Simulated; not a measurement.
# CH2 (triplet): one geometry, many settings

What do other methods and options give for CH2 (triplet) at this geometry, and how long do they take?

The runs use an electronic-structure code, Gaussian basis; the settings change from run to run.

15 further runs of the same task are left out: 3 that didn't finish, 12 set aside as unsound or not needed.

## (1) The geometry

The geometry is a PBE0/def2-TZVP stationary point (not a proven minimum) of the parent state, kept for this charge and spin.

3 atoms, charge 0, spin multiplicity 3.

Atoms are counted from 1 here; the program's logs count them from 0.

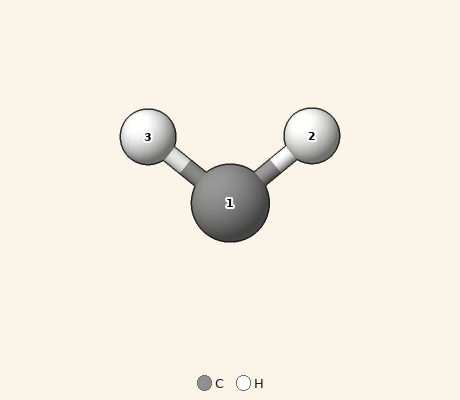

The geometry (carbon grey, hydrogen white); atoms are numbered from 1 in the order of the file.

## (2) CISDT/STO-3G

Contents of in.yaml:

```yaml
crystal:
  periodic: [false, false, false]
  atoms:
    - {symbol: C, position_ang: [0.000000, -0.101062, 0.000000]}
    - {symbol: H, position_ang: [0.000000, 0.602132, -0.862093]}
    - {symbol: H, position_ang: [0.000000, 0.602132, 0.862093]}
basis:
  gaussian: {orbitals: STO-3G}
magnetization: {spin_polarized: false, initial_magnetization: 2}
correlation: {active_space: {ras: {orbitals: [2, 2, 2], electrons: 6, max_holes: 3, max_particles: 3}, fixed_orbitals: true}}
```

The run is started by

```bash
> dft run in.yaml --threads 1 --pin off --events-out ev --progress --plain --max-ram 2393MiB
```

The program printed:

```text
Functional definition: HF
  name "HF"
  cite "Fock, Z. Phys. 61, 126 (1930) doi:10.1007/BF01340294"
  parent pbe
  exchange = exact_x
  correlation = 0
85 factors; integrals over basis functions are off by at most 1.1e-5 eV
mean field evaluation 1: about -1044.7560 eV, gradient 6.5e0 eV
mean field evaluation 2: about -1044.7713 eV, gradient 6.5e0 eV
mean field evaluation 4: about -1045.3750 eV, gradient 2.7e-1 eV
mean field evaluation 8: about -1045.3752 eV, gradient 2.6e-7 eV
mean field -1045.37522437 eV, -38.4168309149 hartree, gradient 1.3e-6 eV, S^2 2.000000; 0 other end points of the search recorded, 0 dependent functions left out
reference -1045.37522437 eV, -38.4168309149 hartree; 5, 3 occupied and 2, 4 virtual orbitals, 85 factors
state -1046.57948545 eV, -38.4610866932 hartree
Total energy: -1046.57948545 eV, -38.4610866932 hartree
```

Run time: 0.06 s. Hardware: 1 thread of Arm Neoverse V1, shared host.

From the report: 98 determinants.

## (3) BCCD on UHF/cc-pVDZ

Contents of in.yaml:

```yaml
crystal:
  periodic: [false, false, false]
  atoms:
    - {symbol: C, position_ang: [0.000000, -0.101062, 0.000000]}
    - {symbol: H, position_ang: [0.000000, 0.602132, -0.862093]}
    - {symbol: H, position_ang: [0.000000, 0.602132, 0.862093]}
basis:
  gaussian: {orbitals: cc-pVDZ}
magnetization: {spin_polarized: true, initial_magnetization: 2}
correlation: {method: bccd, electrons: outside_noble_gas}
```

The command is unchanged.

The program printed, cut to the lines that bear on the results:

```text
Functional definition: HF
  name "HF"
  cite "Fock, Z. Phys. 61, 126 (1930) doi:10.1007/BF01340294"
  parent pbe
[...]
221 factors; integrals over basis functions are off by at most 5.7e-4 eV
[...]
mean field -1058.76953013 eV, -38.9090625724 hartree, gradient 2.3e-6 eV, S^2 2.012566; 1 other end points of the search recorded, 0 dependent functions left out
1 core orbitals not correlated: weight in the atoms' cores, before any rotation towards them, 1.000 or more for the frozen orbitals, at most 0.000 for the correlated occupied ones
reference -1058.76953013 eV, -38.9090625724 hartree; 4, 2 occupied and 19, 21 virtual orbitals, 221 factors
second order -2.55764811 eV of doubles, -0.00000000 eV of singles
cycle   1  -2.97111300 eV  change   -4.1e-1 eV  update   3.8e-2
[...]
cycle  10  -3.10855870 eV  change    1.2e-6 eV  update   1.3e-6
Total energy: -1061.87808882 eV, -39.0232999975 hartree
```

Run time: 0.36 s. Hardware: 1 thread of Arm Neoverse V1, shared host.

From the report: ⟨S²⟩ of the determinant 2.013 (pure triplet: 2.00); correlation -3.1086 eV; largest double amplitude 0.04.

## (4) NEVPT4(SD)(2,4)/STO-3G

Contents of in.yaml:

```yaml
crystal:
  periodic: [false, false, false]
  atoms:
    - {symbol: C, position_ang: [0.000000, -0.101062, 0.000000]}
    - {symbol: H, position_ang: [0.000000, 0.602132, -0.862093]}
    - {symbol: H, position_ang: [0.000000, 0.602132, 0.862093]}
basis:
  gaussian: {orbitals: STO-3G}
magnetization: {spin_polarized: false, initial_magnetization: 2}
correlation: {method: fic_nevpt4_sd, electrons: valence, active_space: {window: {electrons: 2, orbitals: 4}, states: [{multiplicity: 3, weights: [0.5, 1, 1]}]}}
accuracy: high
scf: {lower_state_search: off}
```

The command is unchanged.

The program printed, cut to the lines that bear on the results:

```text
Functional definition: HF
  name "HF"
  cite "Fock, Z. Phys. 61, 126 (1930) doi:10.1007/BF01340294"
  parent pbe
[...]
92 factors; integrals over basis functions are off by at most 4.2e-9 eV
[...]
mean field -1045.37523641 eV, -38.4168313573 hartree, gradient 1.8e-8 eV, S^2 2.000000; 0 other end points of the search recorded, 0 dependent functions left out
reference -1045.37523641 eV, -38.4168313573 hartree; 5, 3 occupied and 2, 4 virtual orbitals, 92 factors
state -1045.05972202 eV, -38.4052364174 hartree
state -1031.51560605 eV, -37.9074993360 hartree
state -1029.63242224 eV, -37.8382936076 hartree
state -1045.05972202 eV, -38.4052364174 hartree; corrected -1046.45185958 eV, -38.4563965289 hartree
state -1031.51560605 eV, -37.9074993360 hartree; corrected -1032.61986424 eV, -37.9480800760 hartree
state -1029.63242224 eV, -37.8382936076 hartree; corrected -1031.35321171 eV, -37.9015314541 hartree
Total energy: -1034.87960230 eV, -38.0311239178 hartree
Checks for a lower state left out: stability, starts, cluster_reference, orbital_swaps, neighbouring_geometries, increment
```

Run time: 0.27 s. Hardware: 1 thread of Arm Neoverse V1, shared host.

From the report: 4 determinants; active occupations (of the averaged states) 1.00, 0.40, 0.40, 0.20.

## (5) CCSDT/cc-pVDZ

Contents of in.yaml:

```yaml
crystal:
  periodic: [false, false, false]
  atoms:
    - {symbol: C, position_ang: [0.000000, -0.101062, 0.000000]}
    - {symbol: H, position_ang: [0.000000, 0.602132, -0.862093]}
    - {symbol: H, position_ang: [0.000000, 0.602132, 0.862093]}
basis:
  gaussian: {orbitals: cc-pVDZ}
magnetization: {spin_polarized: false, initial_magnetization: 2}
hamiltonian: {xc: {name: B3LYP}}
correlation: {method: ccsdt, electrons: all}
```

Launched as before.

The program printed, cut to the lines that bear on the results:

```text
Functional definition: B3LYP
  name "B3LYP"
  cite "Stephens, Devlin, Chabalowski & Frisch, J. Phys. Chem. 98, 11623 (1994) doi:10.1021/j100096a001"
  cite "Becke, Phys. Rev. A 38, 3098 (1988) doi:10.1103/PhysRevA.38.3098"
  cite "Lee, Yang & Parr, Phys. Rev. B 37, 785 (1988) doi:10.1103/PhysRevB.37.785"
  cite "Vosko, Wilk & Nusair, Can. J. Phys. 58, 1200 (1980) doi:10.1139/p80-159"
[...]
421 factors; integrals over basis functions are off by at most 1.2e-7 eV
[...]
mean field -1064.90772464 eV, -39.1346370600 hartree, gradient 5.0e-7 eV, S^2 2.000000; 0 other end points of the search recorded, 0 dependent functions left out
[...]
reference -1058.57588016 eV, -38.9019460674 hartree; 5, 3 occupied and 19, 21 virtual orbitals, 421 factors
second order -2.70519924 eV of doubles, -0.12784557 eV of singles
cycle   1  -3.22711777 eV  change   -3.9e-1 eV  update   4.0e-2
[...]
cycle  13  -3.41654723 eV  change    4.8e-7 eV  update   1.7e-7
Total energy: -1061.99242739 eV, -39.0275018623 hartree
```

It took 1.5 s on 1 thread of Arm Neoverse V1, shared host.

From the report: correlation -3.4165 eV; T1 0.016; largest double amplitude 0.04. The orbitals are Kohn-Sham ones, so correlation energy and T1 don't compare with those on Hartree-Fock orbitals.

## (6) MRCISD+Q(2,7)/def2-SVP

in.yaml, as its differences from that of step 5:

```diff
@@ -7,5 +7,4 @@
 basis:
-  gaussian: {orbitals: cc-pVDZ}
+  gaussian: {orbitals: def2-SVP}
 magnetization: {spin_polarized: false, initial_magnetization: 2}
-hamiltonian: {xc: {name: B3LYP}}
-correlation: {method: ccsdt, electrons: all}
+correlation: {method: fic_mrcisd_q, electrons: valence, active_space: {window: {electrons: 2, orbitals: 7}}}
```

The command is unchanged.

The program printed, cut to the lines that bear on the results:

```text
Functional definition: HF
  name "HF"
  cite "Fock, Z. Phys. 61, 126 (1930) doi:10.1007/BF01340294"
  parent pbe
[...]
254 factors; integrals over basis functions are off by at most 3.7e-4 eV
[...]
mean field -1057.78453225 eV, -38.8728645681 hartree, gradient 1.3e-6 eV, S^2 2.000000; 0 other end points of the search recorded, 0 dependent functions left out
reference -1057.78453225 eV, -38.8728645681 hartree; 5, 3 occupied and 19, 21 virtual orbitals, 254 factors
state -1057.93495518 eV, -38.8783925088 hartree
contracted CI cycle   1: correlation 0.00000000 eV, 0.0000000000 hartree, residual 1.50e1 eV
contracted CI cycle   2: correlation -2.83463348 eV, -0.1041708590 hartree, residual 2.73e0 eV
contracted CI cycle   3: correlation -2.94789069 eV, -0.1083329849 hartree, residual 7.86e-1 eV
contracted CI cycle   4: correlation -2.95739858 eV, -0.1086823932 hartree, residual 2.11e-1 eV
contracted CI cycle   5: correlation -2.95802734 eV, -0.1087054998 hartree, residual 5.36e-2 eV
contracted CI cycle   6: correlation -2.95807125 eV, -0.1087071134 hartree, residual 1.50e-2 eV
contracted CI cycle   7: correlation -2.95807510 eV, -0.1087072548 hartree, residual 5.31e-3 eV
contracted CI cycle   8: correlation -2.95807558 eV, -0.1087072723 hartree, residual 1.65e-3 eV
contracted CI cycle   9: correlation -2.95807562 eV, -0.1087072739 hartree, residual 4.41e-4 eV
state -1057.93495518 eV, -38.8783925088 hartree; corrected -1061.03503529 eV, -38.9923183515 hartree
WARN: 1 active orbitals are nearly empty or full. The corrections depend on them more than the energy does, and are more stable in an active space without them
Total energy: -1061.03503529 eV, -38.9923183515 hartree
```

Run time: 1.1 s. Hardware: 1 thread of Arm Neoverse V1, shared host.

From the report: 18 determinants; active occupations 1.00, 1.00, 0.00, 0.00, 0.00, 0.00, 0.00. The report marks this result as in doubt.

## (7) CCSD/def2-SVP

Contents of in.yaml:

```yaml
crystal:
  periodic: [false, false, false]
  atoms:
    - {symbol: C, position_ang: [0.000000, -0.101062, 0.000000]}
    - {symbol: H, position_ang: [0.000000, 0.602132, -0.862093]}
    - {symbol: H, position_ang: [0.000000, 0.602132, 0.862093]}
basis:
  gaussian: {orbitals: def2-SVP}
magnetization: {spin_polarized: true, initial_magnetization: 2}
hamiltonian: {xc: {name: r2SCAN}}
correlation: {method: ccsd, electrons: valence}
accuracy: high
scf: {lower_state_search: light}
output: {forces: true}
```

The command is unchanged.

The program printed, cut to the lines that bear on the results:

```text
Functional definition: r2SCAN
  name "r2SCAN"
  cite "Furness, Kaplan, Ning, Perdew & Sun, J. Phys. Chem. Lett. 11, 8208 (2020) doi:10.1021/acs.jpclett.0c02405"
  cite "Furness, Kaplan, Ning, Perdew & Sun, J. Phys. Chem. Lett. 11, 9248 (2020) doi:10.1021/acs.jpclett.0c03077"
  parent r2scan
[...]
477 factors; integrals over basis functions are off by at most 2.5e-9 eV
[...]
mean field -1063.52639265 eV, -39.0838740459 hartree, gradient 2.5e-8 eV, S^2 2.007110; 0 other end points of the search recorded, 0 dependent functions left out
1 core orbitals not correlated: weight in the atoms' cores, before any rotation towards them, 1.000 or more for the frozen orbitals, at most 0.000 for the correlated occupied ones
reference -1057.82638616 eV, -38.8744026710 hartree; 4, 2 occupied and 19, 21 virtual orbitals, 477 factors
second order -2.59547228 eV of doubles, -0.04199291 eV of singles
cycle   1  -3.00284609 eV  change   -3.7e-1 eV  update   3.5e-2
[...]
cycle  20  -3.12235159 eV  change   1.9e-10 eV  update  2.2e-10
[...]
Total energy: -1060.94873775 eV, -38.9891469756 hartree
Atom 0 at     0.000000    -0.101062     0.000000 Å, force     0.000000     2.962410    -0.000000 eV/Å
Atom 1 at     0.000000     0.602132    -0.862093 Å, force     0.000000    -1.481205    -0.755278 eV/Å
Atom 2 at     0.000000     0.602132     0.862093 Å, force    -0.000000    -1.481205     0.755278 eV/Å
Dipole moment:    -0.000000     0.141078    -0.000000 e Å
```

Wall time 4 s (1 thread of Arm Neoverse V1, shared host).

From the report: ⟨S²⟩ of the determinant 2.007 (pure triplet: 2.00); correlation -3.1224 eV; T1 0.006; largest double amplitude 0.04. The orbitals are Kohn-Sham ones, so correlation energy and T1 don't compare with those on Hartree-Fock orbitals.

## (8) The runs in one table

Where basis and cores are those of an earlier FCI/cc-pVDZ run (-1061.9435 eV), and the state is the same kind, the miss against it is given. † marks a result that the program doubts.

```csv
level,correlated,functions,energy (eV),from FCI (meV),time
CISDT/STO-3G,valence,7,-1046.5795,,0.06 s
BCCD on UHF/cc-pVDZ,outside noble gas,24,-1061.8781,65.4,0.36 s
"NEVPT4(SD)(2,4)/STO-3G (mean of several states)",valence,7,-1034.8796,,0.27 s
CCSDT/cc-pVDZ (on B3LYP orbitals),all,24,-1061.9924,,1.5 s
"MRCISD+Q(2,7)/def2-SVP †",valence,24,-1061.0350,,1.1 s
CCSD/def2-SVP (on r2SCAN orbitals),valence,24,-1060.9487,,4 s
```

## (9) Results

| quantity | value |
| --- | --- |
| runs | 6 |
| quickest | CISDT/STO-3G, 0.06 s |
| slowest | CCSD/def2-SVP (on r2SCAN orbitals), 4 s |

In words: Total energies in different bases, with other cores or another treatment of relativity can't be set against each other. CCSD/def2-SVP (on r2SCAN orbitals) took 67 times as long as CISDT/STO-3G; the jobs differ in more than the method.
